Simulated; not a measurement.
**Magnetic state of EuMg2Bi2 from several starts**

Aim: find out whether EuMg2Bi2 carries moments, and which collinear order costs least.

Method: PBE with U = 6 eV on Eu f; plane-wave spin-polarised DFT, collinear, default PAW files, self-consistent single point.

In doubt: couplings from runs with rigid moments are approximate, which bears on exchange couplings and what follows from them.

## 1. Starting point

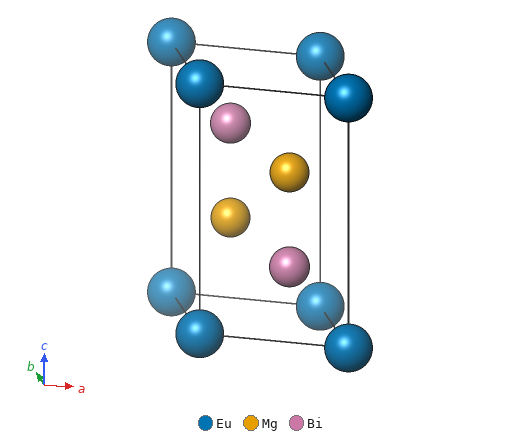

The starting structure, seen slightly off an axis (europium blue, magnesium orange, bismuth pink). Some periodic images of atoms are drawn too.

## 2. Start 1: ferro +

The density is converged from the given moments; the state reached depends on that start.

All moments start parallel, the simplest order.

The input, input.yaml:

```yaml
crystal:
  lattice:
    - [4.7716, 0.0, 0.0]
    - [-2.3858, 4.1323268167, 0.0]
    - [0.0, 0.0, 7.8365]
  atoms:
    - { symbol: Eu, position: [0.0, 0.0, 0.0], spin: 7.0 }
    - { symbol: Mg, position: [0.6666666667, 0.3333333333, 0.6276] }
    - { symbol: Mg, position: [0.3333333333, 0.6666666667, 0.3724] }
    - { symbol: Bi, position: [0.6666666667, 0.3333333333, 0.24992] }
    - { symbol: Bi, position: [0.3333333333, 0.6666666667, 0.75008] }
magnetization:
  spin_polarized: true
kpoints:
  mp_grid: { grid: [8, 8, 6] }
hamiltonian:
  xc: pbe
  hubbard:
    sites: [{ species: Eu, l: f, u_eff: 6.0 }]
    projectors: ortho-atomic
scf:
  occupations: { method: fermi_dirac, width: 0.05 }
  lower_state_search: "off"
checkpoint:
  write: ground.run
  compress: false
  write_wavefunctions: false
  write_every: 100000
```

On the command line:

```bash
> dft run input.yaml --threads 4 --pin off --max-ram 8192MiB --backend cpu --events-out ev --progress --plain --runs-dir out
```

Numbers of over 12 decimals in the logs are rounded to 6 here.

What it wrote:

```text
Engine: dft, aarch64-unknown-linux-gnu
Pseudopotentials: kind: paw
Pseudopotential: Eu, paw, valence charge 17, recommended cutoff 420 eV (normal), Eu.paw
Pseudopotential: Mg, paw, valence charge 10, recommended cutoff 420 eV (normal), Mg.paw
Pseudopotential: Bi, paw, valence charge 15, recommended cutoff 420 eV (normal), Bi.paw
Functional definition: PBE
  parameter kappa = 0.804
  parameter beta = 0.066725
  exchange = pbe_x(kappa = kappa, mu = beta*pi^2/3)
  correlation = pbe_c(beta = beta)
Crystal: 5 atoms, lattice volume = 154.519 Å³
Basis set: ecut = 420 eV, 3009 PW (Γ)
Bands: 45, of which v1, the nominal top of the filled ones, is band 34 counted from 1 (33 counted from 0)
Symmetry: 12 space group operations
Space group: P-3m1 (ITA 164), of the structure as read, at distance tolerance 5.4e-5 Å
Magnetic group: BNS 164.85 (UNI 1315), of the structure as read, at distance tolerance 5.4e-5 Å
k-points: 50 of 384
Non-local potential: Eu, projectors of the file, l = 0: 3, l = 1: 2, l = 2: 2, l = 3: 3
Non-local potential: Mg, projectors of the file, l = 0: 3, l = 1: 2, l = 2: 1
Non-local potential: Bi, projectors of the file, l = 0: 2, l = 1: 2, l = 2: 2, l = 3: 2
PAW form: soft (Blöchl's): semilocal exchange-correlation on the pseudo side does not see the compensation charge
PAW one-centre angular grid: Eu, 590 points (default); XC on 64 Gauss nodes
PAW one-centre angular grid: Mg, 110 points (default); XC on 64 Gauss nodes
PAW one-centre angular grid: Bi, 590 points (default); XC on 64 Gauss nodes
Initial density: superposition of atomic densities (chi_scale 0.1, normalization cell)
Starting moments: Σ|m| = 7 μB on 1 of 5 sites
Initial wavefunctions: pseudopotential atomic-orbital guess
Functional: x = pbe(κ = 0.804, μ = 0.219515), c = pbe(β = 0.066725)
SCF iter   1: F=—  HF=-37408.547508 eV  |F-HF|=—  |Δ(HF+E_count)|=         —  Δρ=1.68e-1 (↑1.68e-1 ↓1.25e-1)  dr2=5.18e0  dr2_m=3.01e1  M=7.002 μB ∫|m|=7.658 μB  β_m=1.00  ethr=3.10e-3  ⟨swp⟩=7.3  Hψ=18537  notcnv=0
preconditioner: auto → Resta (q_TF=auto, 2.374 Å⁻¹)  ε∞=4.5  [insulator: Δε(μ)=0.250 eV  Ē_g=7.696 eV  σ=0.050 eV  W_gap=0.83  n_scr=34 (ndim 8)  ℏωp=14.3 eV  f_vac=0.008  D(μ)=0.06/eV (n_scr^D=0)  ε∞_Penn≈4.5]
spin=Collinear: Resta preconditioning applied to the charge; magnetization (m = ρ↑ − ρ↓) channel mixes plain (no charge-response kernel on spin).
SCF iter   2: F=—  HF=-37401.430385 eV  |F-HF|=—  |Δ(HF+E_count)|=    7.12e0  Δρ=3.04e-2 (↑3.04e-2 ↓1.45e-2)  dr2=1.39e0  dr2_m=5.79e-1  M=7.000 μB ∫|m|=7.382 μB  β_m=1.00  ethr=3.10e-3  ⟨swp⟩=3.1  Hψ=10690  notcnv=0  defer=410
SCF iter   3: F=—  HF=-37404.714959 eV  |F-HF|=—  |Δ(HF+E_count)|=    3.28e0  Δρ=7.13e-3 (↑7.13e-3 ↓4.93e-3)  dr2=2.73e-1  dr2_m=7.82e-3  M=7.000 μB ∫|m|=7.270 μB  β_m=1.00  ethr=2.07e-3  ⟨swp⟩=3.4  Hψ=7934  notcnv=0  defer=421
SCF iter   4: F=—  HF=-37406.078727 eV  |F-HF|=—  |Δ(HF+E_count)|=    1.36e0  Δρ=4.10e-3 (↑4.10e-3 ↓1.68e-3)  dr2=6.05e-2  dr2_m=5.71e-3  M=7.000 μB ∫|m|=7.240 μB  β_m=0.30  ethr=4.07e-4  ⟨swp⟩=3.7  Hψ=8815  notcnv=0  defer=418
SCF iter   5: F=—  HF=-37408.490327 eV  |F-HF|=—  |Δ(HF+E_count)|=    2.41e0  Δρ=3.46e-3 (↑1.07e-3 ↓3.46e-3)  dr2=2.13e-2  dr2_m=3.36e-3  M=7.000 μB ∫|m|=7.240 μB  β_m=1.00  ethr=9.03e-5  ⟨swp⟩=3.4  Hψ=8477  notcnv=0  defer=408
SCF iter   6: F=—  HF=-37409.195025 eV  |F-HF|=—  |Δ(HF+E_count)|=   7.05e-1  Δρ=1.39e-3 (↑1.39e-3 ↓1.31e-3)  dr2=1.04e-3  dr2_m=2.28e-3  M=7.000 μB ∫|m|=7.224 μB  β_m=1.00  ethr=3.17e-5  ⟨swp⟩=2.7  Hψ=8287  notcnv=0  defer=402
SCF iter   7: F=—  HF=-37409.574193 eV  |F-HF|=—  |Δ(HF+E_count)|=   3.79e-1  Δρ=7.27e-4 (↑6.89e-4 ↓7.27e-4)  dr2=4.35e-4  dr2_m=6.09e-4  M=7.000 μB ∫|m|=7.224 μB  β_m=1.00  ethr=1.55e-6  ⟨swp⟩=3.0  Hψ=8184  notcnv=0  defer=402
SCF iter   8: F=—  HF=-37409.734658 eV  |F-HF|=—  |Δ(HF+E_count)|=   1.60e-1  Δρ=4.89e-4 (↑4.89e-4 ↓3.07e-4)  dr2=1.55e-4  dr2_m=2.07e-4  M=7.000 μB ∫|m|=7.224 μB  β_m=0.30  ethr=6.49e-7  ⟨swp⟩=3.0  Hψ=7931  notcnv=0  defer=402
Mixer restart at iter 8: flushing history
spin-set hold released at iteration 8 (site moments contracting): the magnetisation degrees of freedom join the quasi-Newton model from the next iteration; the mixer history was flushed
SCF iter   9: F=—  HF=-37409.803037 eV  |F-HF|=—  |Δ(HF+E_count)|=   6.84e-2  Δρ=4.66e-4 (↑3.00e-4 ↓4.66e-4)  dr2=8.23e-5  dr2_m=1.94e-4  M=7.000 μB ∫|m|=7.223 μB  β_m=0.65  ethr=2.31e-7  ⟨swp⟩=3.0  Hψ=8202  notcnv=0  defer=398
SCF iter  10: F=—  HF=-37409.871654 eV  |F-HF|=—  |Δ(HF+E_count)|=   6.86e-2  Δρ=1.03e-3 (↑1.03e-3 ↓2.16e-4)  dr2=9.02e-4  dr2_m=5.45e-4  M=7.000 μB ∫|m|=7.218 μB  β_m=0.54  ethr=1.23e-7  ⟨swp⟩=3.3  Hψ=10329  notcnv=0  defer=398
SCF iter  11: F=—  HF=-37409.871100 eV  |F-HF|=—  |Δ(HF+E_count)|=   5.54e-4  Δρ=2.52e-4 (↑2.52e-4 ↓2.17e-4)  dr2=6.54e-6  dr2_m=7.76e-5  M=7.000 μB ∫|m|=7.220 μB  β_m=0.77  ethr=1.23e-7  ⟨swp⟩=2.5  Hψ=7126  notcnv=0  defer=398
SCF iter  12: F=—  HF=-37409.871177 eV  |F-HF|=—  |Δ(HF+E_count)|=   7.66e-5  Δρ=7.22e-5 (↑7.22e-5 ↓4.48e-5)  dr2=2.59e-6  dr2_m=4.68e-6  M=7.000 μB ∫|m|=7.220 μB  β_m=0.88  ethr=9.76e-9  ⟨swp⟩=2.0  Hψ=6820  notcnv=0  defer=398
SCF iter  13: F=—  HF=-37409.871180 eV  |F-HF|=—  |Δ(HF+E_count)|=   3.41e-6  Δρ=4.59e-6 (↑4.39e-6 ↓4.59e-6)  dr2=3.39e-7  dr2_m=1.70e-9  M=7.000 μB ∫|m|=7.220 μB  β_m=0.94  ethr=3.87e-9  ⟨swp⟩=2.0  Hψ=6022  notcnv=0  defer=398
SCF iter  14: F=-37409.871181 eV  HF=-37409.871181 eV  |F-HF|=3.75e-9  |Δ(HF+E_count)|=   4.92e-7  Δρ=1.41e-6 (↑1.41e-6 ↓1.28e-6)  dr2=2.69e-8  dr2_m=2.87e-10  M=7.000 μB ∫|m|=7.220 μB  ethr=1.49e-10  ⟨swp⟩=16.1  Hψ=22862  notcnv=0
SCF 1 converged in 14 iterations: F = -37409.871181 eV  dr2 = 2.69e-8
  greatest PAW one-centre occupation: 1.000 electrons in one spin orbital (limit 2), on the Mg atom at site 2 (counted from 0), in its partial waves of l = 0
SCF converged after 14 iterations
Magnetization: 7.0000 μB (37.0000 up, 30.0000 down)
Absolute magnetization: 7.2206 μB (∫|ρ↑−ρ↓|, with the PAW one-centre terms)
Spin contamination: 0.0129 ħ² per cell (⟨S²⟩ above its minimum at these occupations)
Per-site moments (μB) at R_I (Å): [(6.965774, 1.394293), (-0.00996479, 1.203386), (-0.00996479, 1.203386), (-0.020160, 1.203386), (-0.020160, 1.203386)]
Free energy (F): -37409.871181 eV
Harris-Foulkes:  -37409.871181 eV  (|F-HF|=3.75e-9)
Internal energy: -37409.871065 eV  (E = F + TS)
E sigma→0 (E₀):  -37409.871123 eV
Entropy (-TS):   -0.000115 eV (-0.023 meV/atom)
Fermi energy:    8.679343 eV
--- Per-component energies (eV) ---
  E_band       = -968.555364
  E_kinetic    = 1108.959139
  E_local      = -8666.823710  (includes V_loc(G=0)·N_el)
  E_nonlocal   = 1788.818986
  E_hartree    = 3121.994082
  E_xc         = -535.346744
  E_vxc        = -563.769236  (∫ρ·V_xc dr)
  E_hubbard    = 0.105765  (on-site DFT+U / exact-exchange correction)
  E_vhub       = -20.722062  (the Hubbard potential's part of the band-sum identity)
  E_paw        = -28306.164017  (= ΣΔE_a)
  E_vpaw       = -859.005054  (= ΣTr[D̂ρ^β])
  E_aug_tail   = -0.000880  (compensation charges beyond the density's cutoff)
  E_ewald      = -5921.413687
  E_smearing   = -0.000115  (= −TS)
  E_closure    = 0.000000  (closes the sum)
  Σ components = -37409.871181   (vs F -37409.871181, Δ=0.00e0)
Occupation matrices written to <dir>
```

Run time: 19 s. Hardware: 4 threads of Arm Neoverse V2, shared host; peak memory 0.94 GiB; 58 s of CPU time.

The column dr2 measures how far the density is from self-consistency, as an energy; F and HF (Harris–Foulkes) agree once it is small.

Site moment by atom:

```
atom  site moment (μB)
 Eu1              6.97
 Mg2             -0.01
 Mg3             -0.01
 Bi4             -0.02
 Bi5             -0.02
```

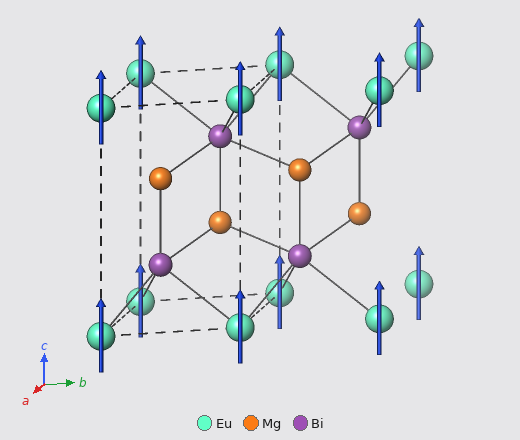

Site moment as arrows, the longest 6.97 μB. Up and down stand for the sign. Arrows give size and sign along the axis of quantisation, drawn up and down the page. Bonds to atoms that aren't drawn are left out. 1×2×1 cells are drawn. Some periodic images of atoms are drawn too.

The run ends ferromagnetic, with moments up to 6.97 μB.

## 3. Start 2: antiferro q=(0,1/2,0) +−

Wavevectors q are in fractions of the reciprocal vectors of the first cell as typed.

Opposed moments come next; the k mesh has the same density, so that energies compare.

The cell is doubled to 10 atoms to hold this order.

input.yaml, the sections that differ from step 2:

```yaml
crystal:
  lattice:
    - [4.7716, 0.0, 0.0]
    - [-4.7716, 8.2646536334, 0.0]
    - [0.0, 0.0, 7.8365]
  atoms:
    - { symbol: Eu, position: [0.0, 0.0, 0.0], spin: 7.0 }
    - { symbol: Eu, position: [0.0, 0.5, 0.0], spin: -7.0 }
    - { symbol: Mg, position: [0.6666666667, 0.1666666666, 0.6276] }
    - { symbol: Mg, position: [0.6666666667, 0.6666666666, 0.6276] }
    - { symbol: Mg, position: [0.3333333333, 0.3333333334, 0.3724] }
    - { symbol: Mg, position: [0.3333333333, 0.8333333333, 0.3724] }
    - { symbol: Bi, position: [0.6666666667, 0.1666666666, 0.24992] }
    - { symbol: Bi, position: [0.6666666667, 0.6666666666, 0.24992] }
    - { symbol: Bi, position: [0.3333333333, 0.3333333334, 0.75008] }
    - { symbol: Bi, position: [0.3333333333, 0.8333333333, 0.75008] }
kpoints:
  mp_grid: { grid: [8, 4, 6] }
# magnetization, hamiltonian, scf, checkpoint: as in step 2
```

What it wrote:

```text
[...]
Crystal: 10 atoms, lattice volume = 309.037 Å³
Basis set: ecut = 420 eV, 6023 PW (Γ)
Bands: 89, of which v1, the nominal top of the filled ones, is band 67 counted from 1 (66 counted from 0)
Symmetry: 4 space group operations
[...]
k-points: 66 of 192
[...]
Starting moments: Σ|m| = 14 μB on 2 of 10 sites
Starting magnetic order: antiferromagnet; a translation exchanges its spin sublattices: spin-degenerate at every k-point
[...]
WARN: the translation (0, 0.5, 0) carries every atom to within crystal.symmetry.tolerance of an atom of its element with the starting moment reversed, but both spin channels are solved: site 4 translated lies 7.07e-11 (fractional; 4.13e-10 Å) from site 5 (counted from 0 in this solve's list of atoms, which can differ from the deck's where the deck declares a space group, asks for a supercell or sets defects), and one [...]
SCF iter   1: F=—  HF=-74817.195770 eV  |F-HF|=—  |Δ(HF+E_count)|=         —  Δρ=1.48e-1 (↑1.48e-1 ↓1.48e-1)  dr2=1.05e1  dr2_m=6.01e1  M=-0.000 μB ∫|m|=15.141 μB  β_m=1.00  ethr=3.10e-3  ⟨swp⟩=6.1  Hψ=49079  notcnv=0  defer=122
[...]
SCF iter  14: F=-74819.743782 eV  HF=-74819.743782 eV  |F-HF|=8.02e-9  |Δ(HF+E_count)|=   1.05e-6  Δρ=1.36e-6 (↑1.36e-6 ↓1.36e-6)  dr2=2.69e-8  dr2_m=8.52e-10  M=-0.000 μB ∫|m|=14.396 μB  ethr=7.46e-11  ⟨swp⟩=2.0  Hψ=31828  notcnv=0
SCF 1 converged in 14 iterations: F = -74819.743782 eV  dr2 = 2.69e-8
[...]
SCF converged after 14 iterations
Magnetization: -0.0000 μB (67.0000 up, 67.0000 down)
Absolute magnetization: 14.3964 μB (∫|ρ↑−ρ↓|, with the PAW one-centre terms)
[...]
Per-site moments (μB) at R_I (Å): [(6.970794, 1.394293), (-6.970794, 1.394293), (0.00474403, 1.203386), (-0.00474403, 1.203386), (-0.00474403, 1.203386), (0.00474403, 1.203386), (-0.00346559, 1.203386), (0.00346559, 1.203386), (0.00346559, 1.203386), (-0.00346559, 1.203386)]
Free energy (F): -74819.743782 eV
[...]
Internal energy: -74819.743673 eV  (E = F + TS)
E sigma→0 (E₀):  -74819.743728 eV
Entropy (-TS):   -0.000109 eV (-0.011 meV/atom)
Fermi energy:    8.679396 eV
[...]
Occupation matrices written to <dir>
```

Wall time 72 s (4 threads); peak memory 3.1 GiB.

Site moment by atom:

```
atom  site moment (μB)
 Eu1              6.97
 Eu2             -6.97
 Mg3              0.00
 Mg4              0.00
 Mg5              0.00
 Mg6              0.00
 Bi7              0.00
 Bi8              0.00
 Bi9              0.00
Bi10              0.00
```

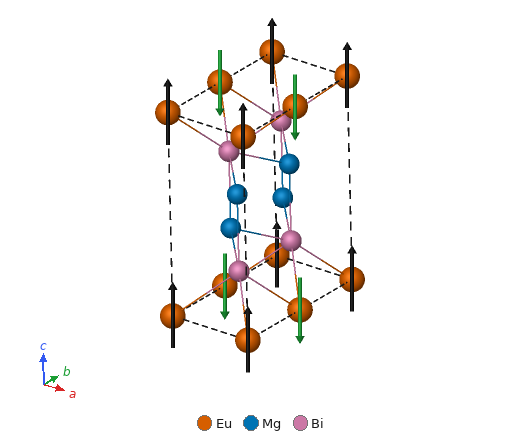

Site moment as arrows, the longest 6.97 μB. Up and down stand for the sign. Arrows give size and sign along the axis of quantisation, drawn up and down the page. The two directions have two colours. Bonds to atoms that aren't drawn are left out. Some periodic images of atoms are drawn too.

The run ends antiferromagnetic, with moments up to 6.97 μB, 0.142 meV an atom below the first run in free energy.

## 4. The states side by side

Lowest of the starts tried; no proof of the ground state. Ranking, by row:

```
             typed order        final state  order kept  energy over the lowest (meV an atom)  energy (meV a magnetic atom)  largest moment (μB)  net moment (μB a cell)  atoms
antiferro q=(0,1/2,0) +-  antiferromagnetic         yes                                     0                             0                6.971                       0     10
                 ferro +      ferromagnetic         yes                                 0.142                          0.71                6.966                       7      5
```

## 5. Results

| Quantity | Value |
| --- | --- |
| lowest state found | antiferromagnetic (typed antiferro q=(0,1/2,0) +−) |
| largest site moment in that state | 6.97 μB |
| net moment a cell in that state | 0 μB |
| next state | ferromagnetic, 0.710 meV a magnetic atom higher |

Of the runs that finished, the antiferromagnetic state from the start «antiferro q=(0,1/2,0) +−» lies lowest, with moments up to 6.97 μB, 0.71 meV a magnetic atom below the next, a ferromagnetic state. The two lowest states lie so close that the mesh, the functional or spin–orbit coupling could swap them. The moments on Eu change by no more than 1 % between the orders, so they keep their size. A coupling run on the lowest state with moments reads a negative rotation (-0.70 meV a cell at q = (0.00, 0.00, -0.50) of its cell, a point of a coarse mesh), so another order, collinear or not, may lie lower; for orders in the ranking the self-consistent energies outweigh this reading.

Caveats: Only 2 distinct end states were reached, which is no proof of the ground state: further patterns and wavevectors are not in the ranking. The cell is a database entry; whether it is the phase that this substance takes at low temperature was not checked, so the results belong to this structure alone. The program's own search for lower states was off in the run that this rests on. The 4f shell is half filled, so it carries no orbital moment to first order.

[Logs and program files are shortened in this print: banners, set-up blocks, solver, clock and traceback lines can be left out without a mark of their own.]

[Logs are printed without paths, hosts, clocks, repeated set-up lines and the standing remarks that a program may print on its own settings, such as how far it seeks lower states.]

[Hosts, paths, dates, database ids (printed as entryN), source tags and the programs' standing remarks are cut or masked in the printed files.]

[Where a cell is said to come from a database of computed structures, the database is the Materials Project.]
